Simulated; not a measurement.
# MgO: infrared lines

MgO in the hexagonal space group P6̄m2; a = 2.871 Å and c = 2.624 Å. Zone-centre modes computed with LDA by linear response (a plane-wave cutoff of 1143 eV and 9 × 9 × 8 k-points). Each line is drawn with a width of 8 cm⁻¹, chosen for the plot; the lines are those of transverse modes, and the longitudinal ones of polar modes lie higher.

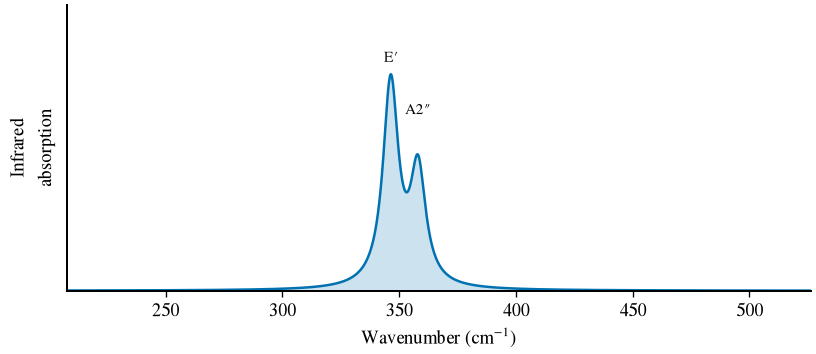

Of the 6 modes at the zone centre three are acoustic. The other 3 lie at two frequencies. The strongest infrared line is the E′ one at 346.4 cm⁻¹.

| frequency (cm⁻¹) | modes | symmetry | infrared (strongest = 100) |
| --- | --- | --- | --- |
| 346.4 | 2 | E′ | 100 |
| 358.1 | 1 | A2″ | 56 |

This is not the usual form of MgO, which has the space group Fm3̄m.

Cost of the run (DFPT phonons, LDA, MgO, 2 atoms, k-mesh 9×9×8, cutoff 1142.9 eV): 30 s of wall time on 4 threads of Arm Neoverse V2, shared host.
